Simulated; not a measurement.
# Single-point calculation of WS2

- system: WS2 (12 atoms in the cell)
- method: DFT PBE, scalar-relativistic, plane waves, PAW, PAW set soft_1, no spin polarisation

The structure derives from a Materials Project entry.

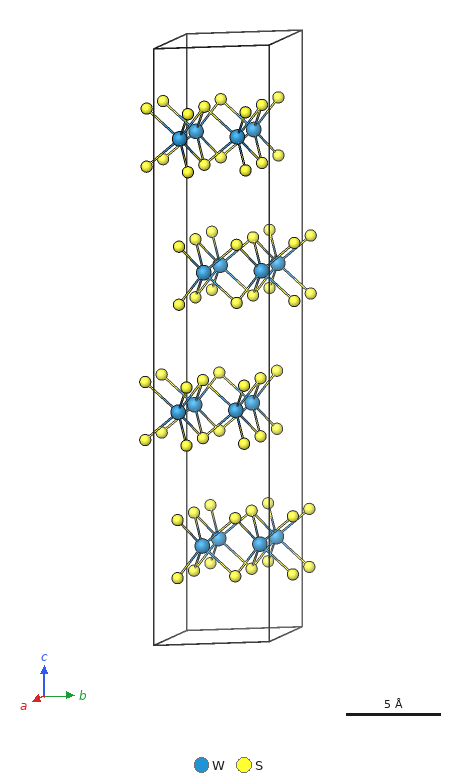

The structure as given in the input (ball-and-stick view of the 2 × 2 repeat of the cell, with the vacuum cut short, seen slightly off an axis; bonded neighbours outside the cell are drawn too).

Results in brief

- outcome: converged
- space group (tolerance 0.01 Å): P-1 (2)
- electrons treated: 104
- free energy: −48770.1498 eV
- Fermi energy: 6.003 eV
- gap on the k-point mesh: 1.65 eV
- pressure: −0.01 GPa
- largest force (length of the vector): 0.002 eV/Å
- hardware: 4 threads of Arm Neoverse N1, 98 GiB of memory available, shared host
- wall time: 70 s (CPU time 4.6 min)
- peak memory: 1.5 GiB

Notes

The program warns: the exchange-correlation potential is rough where the density is thin. Spin–orbit coupling is left out, which matters for W.

Input
```yaml
crystal:
  lattice:
    - [3.1879684908, 0.0, 0.0]
    - [-1.5939842454, 2.7608616995, 0.0]
    - [0.0, 0.0, 37.7502763483]
  atoms:
    - { symbol: W, position: [0.6911508298, 0.3333333333, 0.4023825027] }
    - { symbol: W, position: [0.6039332999, 0.3333333333, 0.793461495] }
    - { symbol: W, position: [0.3960667001, 0.6666666667, 0.206538505] }
    - { symbol: W, position: [0.3088491702, 0.6666666667, 0.5976174973] }
    - { symbol: S, position: [0.7294025439, 0.3333333333, 0.1649198989] }
    - { symbol: S, position: [0.6421913429, 0.3333333333, 0.556000309] }
    - { symbol: S, position: [0.3578254366, 0.6666666667, 0.3607651434] }
    - { symbol: S, position: [0.2706044346, 0.6666666667, 0.7518415218] }
    - { symbol: S, position: [0.7293955654, 0.3333333333, 0.2481584782] }
    - { symbol: S, position: [0.6421745634, 0.3333333333, 0.6392348566] }
    - { symbol: S, position: [0.3578086571, 0.6666666667, 0.443999691] }
    - { symbol: S, position: [0.2705974561, 0.6666666667, 0.8350801011] }
basis:
  ecutwfc: 420
kpoints:
  mp_grid: { grid: [12, 12, 1] }
hamiltonian:
  xc: pbe
  pseudopotentials: { kind: paw, paw: { folder: soft_1 } }
scf:
  occupations: { method: gaussian, width: 0.05 }
output:
  forces: true
  stress: true
  eigenvalues: true
  write_density: true
  write_potential: true
  elf: true
  volumetric_format: npy
```

Launched with:
```bash
dft run input.yaml --threads 4 --pin off --max-ram 8192MiB --backend cpu --events-out ev --progress --plain --runs-dir out
```

The program's output
```
Engine: dft, aarch64-unknown-linux-gnu
Pseudopotentials: kind: paw
Pseudopotential: W, paw, valence charge 14, recommended cutoff 420 eV (normal), [file]
Pseudopotential: S, paw, valence charge 6, recommended cutoff 420 eV (normal), [file]
Functional definition: PBE
  parameter kappa = 0.804
  parameter beta = 0.06672455060314922
  exchange = pbe_x(kappa = kappa, mu = beta*pi^2/3)
  correlation = pbe_c(beta = beta)
Crystal: 12 atoms, lattice volume = 332.261 Å³
Basis set: ecut = 420 eV, 6547 PW (Γ), exchange–correlation on 48×48×512 points (8 copies of the dense FFT grid, shifted against one another)
Bands: 64, of which v1, the nominal top of the filled ones, is band 52 counted from 1 (51 counted from 0)
Symmetry: 2 space group operations
Space group: P-1 (ITA 2), of the structure as read, at distance tolerance 6.9e-5 Å
k-points: 74 of 144
Non-local potential: W, projectors of the file, l = 0: 3, l = 1: 2, l = 2: 2, l = 3: 1
Non-local potential: S, projectors of the file, l = 0: 2, l = 1: 2, l = 2: 1
PAW form: soft (Blöchl's): semilocal exchange-correlation on the pseudo side does not see the compensation charge
PAW one-centre angular grid: W, 590 points (default); XC on 64 Gauss nodes
PAW one-centre angular grid: S, 110 points (default); XC on 64 Gauss nodes
Initial density: superposition of atomic densities (neutral atoms: chi_scale 0, normalization atom)
Initial wavefunctions: pseudopotential atomic-orbital guess
Functional: x = pbe(κ = 0.804, μ = 0.2195149727645171), c = pbe(β = 0.06672455060314922)
SCF iter   1: F=—  HF=-48771.814150 eV  |F-HF|=—  |Δ(HF+E_count)|=         —  Δρ=3.85e-2  dr2=5.62e0  ethr=3.10e-3  ⟨swp⟩=7.9  Hψ=23294  notcnv=0
preconditioner: auto → Resta (q_TF=auto, 2.248 Å⁻¹)  ε∞=5.0  [insulator: Δε(μ)=1.580 eV  Ē_g=8.644 eV  σ=0.050 eV  W_gap=1.00  n_scr=26 (ndim 8)  ℏωp=17.3 eV  f_vac=0.321  D(μ)=0.00/eV (n_scr^D=0)  ε∞_Penn≈5.0  vacuum switching on, ρ_ref=5.4e-3 e/Å³]
SCF iter   2: F=—  HF=-48770.480789 eV  |F-HF|=—  |Δ(HF+E_count)|=    1.33e0  Δρ=1.70e-2  dr2=1.57e0  ethr=3.10e-3  ⟨swp⟩=3.0  Hψ=8494  notcnv=0  defer=428
SCF iter   3: F=—  HF=-48770.199659 eV  |F-HF|=—  |Δ(HF+E_count)|=   2.81e-1  Δρ=8.99e-3  dr2=2.70e-1  ethr=1.51e-3  ⟨swp⟩=2.4  Hψ=6615  notcnv=0  defer=428
SCF iter   4: F=—  HF=-48770.148739 eV  |F-HF|=—  |Δ(HF+E_count)|=   5.09e-2  Δρ=1.76e-3  dr2=2.21e-2  ethr=2.60e-4  ⟨swp⟩=3.2  Hψ=9077  notcnv=0  defer=428
SCF iter   5: F=—  HF=-48770.149620 eV  |F-HF|=—  |Δ(HF+E_count)|=   8.81e-4  Δρ=4.48e-4  dr2=1.34e-3  ethr=2.13e-5  ⟨swp⟩=2.1  Hψ=6894  notcnv=0  defer=428
SCF iter   6: F=—  HF=-48770.150006 eV  |F-HF|=—  |Δ(HF+E_count)|=   3.86e-4  Δρ=2.48e-4  dr2=1.39e-3  ethr=1.29e-6  ⟨swp⟩=2.8  Hψ=8479  notcnv=0  defer=434
SCF iter   7: F=—  HF=-48770.149888 eV  |F-HF|=—  |Δ(HF+E_count)|=   1.18e-4  Δρ=1.01e-4  dr2=8.53e-5  ethr=1.29e-6  ⟨swp⟩=1.9  Hψ=5762  notcnv=0  defer=434
SCF iter   8: F=—  HF=-48770.149776 eV  |F-HF|=—  |Δ(HF+E_count)|=   1.12e-4  Δρ=1.87e-5  dr2=2.46e-6  ethr=8.20e-8  ⟨swp⟩=2.4  Hψ=7135  notcnv=0  defer=434
SCF iter   9: F=—  HF=-48770.149777 eV  |F-HF|=—  |Δ(HF+E_count)|=   4.68e-7  Δρ=8.48e-6  dr2=6.74e-7  ethr=2.37e-9  ⟨swp⟩=2.7  Hψ=7855  notcnv=0  defer=434
SCF iter  10: F=-48770.149777 eV  HF=-48770.149777 eV  |F-HF|=5.69e-8  |Δ(HF+E_count)|=   7.09e-8  Δρ=3.21e-6  dr2=8.22e-8  ethr=9.62e-11  ⟨swp⟩=18.9  Hψ=45251  notcnv=0
SCF 1 converged in 10 iterations: F = -48770.149777 eV  dr2 = 8.22e-8
  greatest PAW one-centre occupation: 0.999 electrons in one spin orbital (limit 2), on the W atom at site 3 (counted from 0), in its partial waves of l = 0
```

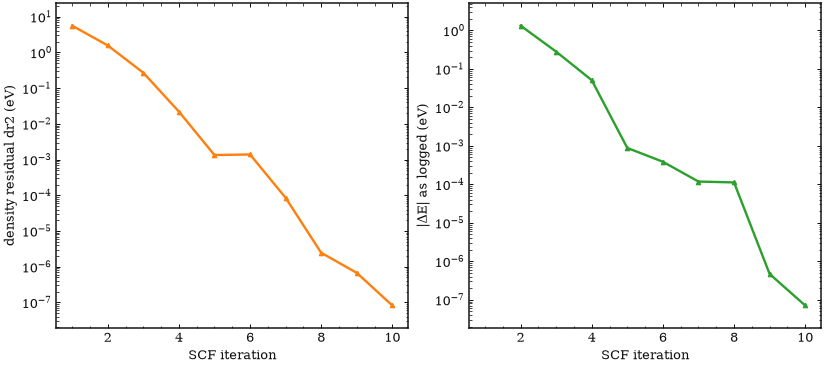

Convergence of the self-consistent field: density residual dr2 and size of the energy change against the SCF iteration. The residual falls almost steadily, with no more than small rises.

```
WARN: The output density's exchange-correlation potential varies sharply where the density is thin. Do not read a vacuum level from v_tot or v_xc, or from such a field of the output density. On a cell that repeats whose density bears no net charge and no dipole along the vacuum's axis use v_es (v_loc + v_h of the components); under efield.dipole_correction with no amplitude use v_es + v_field, which holds any external_charges[].barrier, or the levels of the report's work_function block, which leave it out; under a non-zero efield.amplitude the vacuum is tilted and has no level; on a cell that repeats and bears such a dipole with no correction it is tilted too, and efield.dipole_correction with no amplitude gives each side of its ramp a level where efield: is served; in a cell that repeats whose density bears a net charge (total_charge, or a fill off its count) it is curved and has none; of a slab under crystal.periodic whose density bears no net charge use v_es, which has a level on each side, short of where the two are joined; of another it falls or rises all the way out and has none; of a slab beside external_charges read slab_vacuum_level instead, which it has where they leave it neutral. The grid or the basis barely resolves most such structure, and the values can differ between equally converged runs; as a rule a tighter scf.convergence.dr2_threshold does not remove it. Where the density itself ripples (under the LDA too) a higher basis.ecutwfc lessens it. The files hold the spikes' plane waves up to the density's cutoff. Files: v_tot_of_output_density and the like, and their columns of v_z.tsv (output.write_potential); v_xc_of_output_density and the like, and their columns of v_comp_z.tsv (output.write_potential_components). Measured: with its Gaussian average of σ = 0.25 Å subtracted twice, the exchange-correlation potential is over 0.1 eV at 46 of the grid points where the equally averaged density (valence and model cores) is under 1e-3 e/Å³, and 0.166 eV at the most among them, at an averaged density of 6.4e-8 e/Å³. See output.write_potential in the manual, Limitations
SCF converged after 10 iterations
Free energy (F): -48770.149777 eV
Harris-Foulkes:  -48770.149777 eV  (|F-HF|=5.69e-8)
Internal energy: -48770.149777 eV  (E = F + TS)
E sigma→0 (E₀):  -48770.149777 eV
Fermi energy:    6.002607 eV
--- Per-component energies (eV) ---
  E_band       = -1372.513477
  E_kinetic    = 2531.459621
  E_local      = -48870.518094  (includes V_loc(G=0)·N_el)
  E_nonlocal   = 174.940367
  E_hartree    = 23551.436369
  E_xc         = -1781.596988
  E_vxc        = -1586.735551  (∫ρ·V_xc dr)
  E_paw        = -39178.376214  (= ΣΔE_a)
  E_vpaw       = -724.525935  (= ΣTr[D̂ρ^β])
  E_aug_tail   = 0.000618  (compensation charges beyond the density's cutoff)
  E_ewald      = 14802.504542
  E_smearing   = -0.000000  (= −TS)
  E_closure    = -0.000000  (closes the sum)
  Σ components = -48770.149777   (vs F -48770.149777, Δ=0.00e0)
--- Forces (eV/Å), atoms counted from 1 ---
  atom   1  W     -0.00010228     0.00003075    -0.00025609
  atom   2  W      0.00026603     0.00001113     0.00071099
  atom   3  W     -0.00026603    -0.00001113    -0.00071099
  atom   4  W      0.00010228    -0.00003075     0.00025609
  atom   5  S     -0.00004699     0.00000010     0.00199960
  atom   6  S      0.00001343    -0.00001838     0.00057876
  atom   7  S     -0.00002087     0.00000976     0.00040466
  atom   8  S      0.00004478     0.00000984     0.00207058
  atom   9  S     -0.00004478    -0.00000984    -0.00207058
  atom  10  S      0.00002087    -0.00000976    -0.00040466
  atom  11  S     -0.00001343     0.00001838    -0.00057876
  atom  12  S      0.00004699    -0.00000010    -0.00199960
  max |Σ_I F_I| component: 6.78e-21 eV/Å
--- Stress (GPa, compression-positive) ---
       -0.010449       0.000026       0.004317
        0.000026      -0.010330       0.000013
        0.004317       0.000013       0.001851
  P = ⅓ Tr σ = -0.0063 GPa (-0.063 kbar)
--- Band table (eV; the first three rows and the last of 74) ---
  k-point 0: bands = ["-68.9662", "-68.9662", "-68.9659", "-68.9659", "-33.2088", "-33.2088", "-33.2085", "-33.2085", "-33.0609", "-33.0609", "-33.0609", "-33.0609", "-33.0606", "-33.0606", "-33.0606", "-33.0606", "-9.7120", "-9.7071", "-9.7019", "-9.6977", "-8.0938", "-8.0838", "-8.0727", "-8.0633", "-1.3596", "-1.3163", "-1.2654", "-1.2219", "2.1814", "2.1815", "2.1817", "2.1819", "2.1825", "2.1825", "2.1825", "2.1825", "2.6866", "2.8276", "3.0061", "3.1691", "3.4045", "3.4046", "3.4054", "3.4057", "3.4063", "3.4065", "3.4068", "3.4068", "4.8275", "4.9452", "5.0763", "5.1779", "7.8939", "7.8940", "7.8945", "7.8951", "7.8953", "7.8956", "7.8957", "7.8958", "8.0388", "8.0390", "8.0415", "8.0427"]
  k-point 1: bands = ["-68.9651", "-68.9651", "-68.9648", "-68.9648", "-33.2048", "-33.2048", "-33.2045", "-33.2045", "-33.0833", "-33.0833", "-33.0830", "-33.0830", "-33.0662", "-33.0662", "-33.0658", "-33.0658", "-9.5986", "-9.5937", "-9.5885", "-9.5844", "-8.0517", "-8.0420", "-8.0312", "-8.0223", "-1.2236", "-1.1803", "-1.1293", "-1.0858", "1.8850", "1.8856", "1.8863", "1.8864", "2.2923", "2.2928", "2.2935", "2.2935", "2.3742", "2.4665", "2.5702", "2.6510", "3.2264", "3.2275", "3.2285", "3.2289", "3.5309", "3.5729", "3.6386", "3.7117", "4.7948", "4.8940", "5.0014", "5.0826", "7.7250", "7.7474", "7.7716", "7.7914", "7.7916", "7.8196", "7.8270", "7.8414", "7.9373", "7.9410", "7.9453", "7.9489"]
  k-point 2: bands = ["-68.9621", "-68.9621", "-68.9619", "-68.9619", "-33.1938", "-33.1938", "-33.1935", "-33.1935", "-33.1441", "-33.1441", "-33.1438", "-33.1438", "-33.0804", "-33.0804", "-33.0800", "-33.0800", "-9.2758", "-9.2710", "-9.2658", "-9.2617", "-7.9320", "-7.9233", "-7.9137", "-7.9057", "-0.8558", "-0.8133", "-0.7633", "-0.7203", "1.1975", "1.1991", "1.2008", "1.2018", "1.7929", "1.8477", "1.9077", "1.9545", "2.5977", "2.5986", "2.5994", "2.5997", "2.8106", "2.8119", "2.8131", "2.8137", "3.5177", "3.5778", "3.6592", "3.7375", "4.5973", "4.6469", "4.6980", "4.7350", "7.2544", "7.3304", "7.4326", "7.5329", "7.7178", "7.7224", "7.7277", "7.7320", "7.7695", "7.8138", "7.8564", "7.8845"]
  k-point 73: bands = ["-68.9499", "-68.9499", "-68.9496", "-68.9496", "-33.3866", "-33.3866", "-33.3863", "-33.3863", "-33.1484", "-33.1484", "-33.1481", "-33.1481", "-33.1381", "-33.1381", "-33.1378", "-33.1378", "-7.6096", "-7.6081", "-7.6049", "-7.6038", "-7.3448", "-7.3435", "-7.3401", "-7.3392", "-1.4344", "-1.4272", "-1.4193", "-1.4128", "-0.0952", "-0.0865", "-0.0813", "-0.0734", "0.5970", "0.6176", "0.6473", "0.6659", "1.6277", "1.6293", "1.6309", "1.6319", "2.8895", "2.9042", "2.9069", "2.9176", "3.7440", "3.7478", "3.7519", "3.7551", "4.0972", "4.1068", "4.1068", "4.1134", "7.8536", "7.8548", "7.8561", "7.8570", "8.2768", "8.2912", "8.3140", "8.3264", "8.9442", "9.0117", "9.0767", "9.1531"]
```

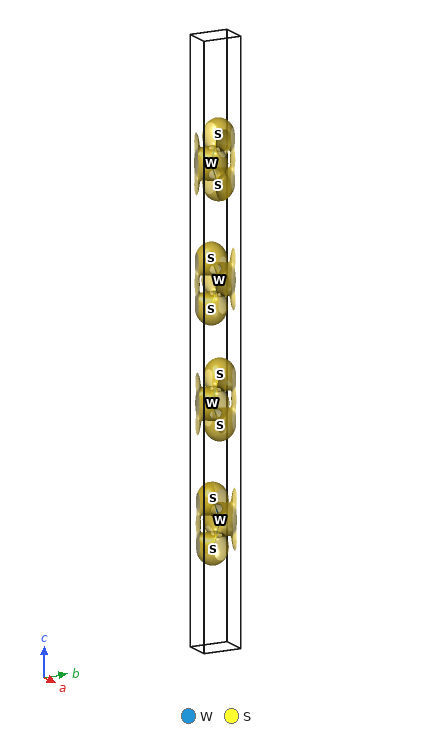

Isosurface of the valence pseudo-density at 0.5 e/Å³ (yellow), seen slightly off an axis. Sticks mark near contacts. The outline is the cell set on symmetry axes. At this value the density is joined into sheets; it holds about 70 % of the electrons treated as valence (semicore included). On the grid the lowest density along these lines, outside the cores, is 0.62 e/Å³ (W–S, 2.42 Å). In a PAW calculation such maps are meaningful between the atoms, not at the nuclei.

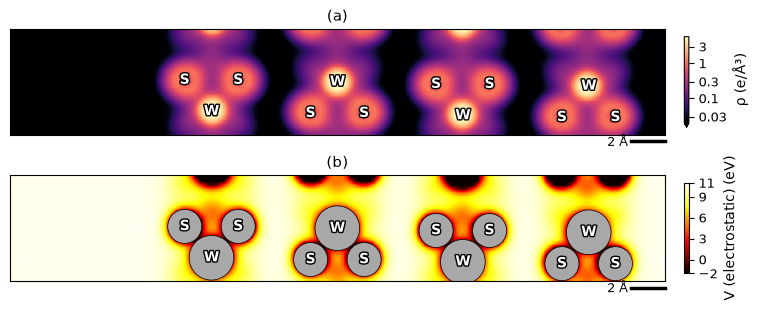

(a) valence charge density (pseudo); (b) electrostatic potential energy of an electron on the (110) plane of the conventional cell. Grey discs, where drawn, cover atomic cores. Atoms in the plane: W and S. W–S (2.42 Å): ρ at the midpoint is about 0.62 e/Å³. The density dies away to nearly zero in the voids. Outside the cores the potential energy rises away from the atoms and is highest about 2.4 Å from the nearest atoms; outside the discs it spans about 13 eV, and its zero is arbitrary.
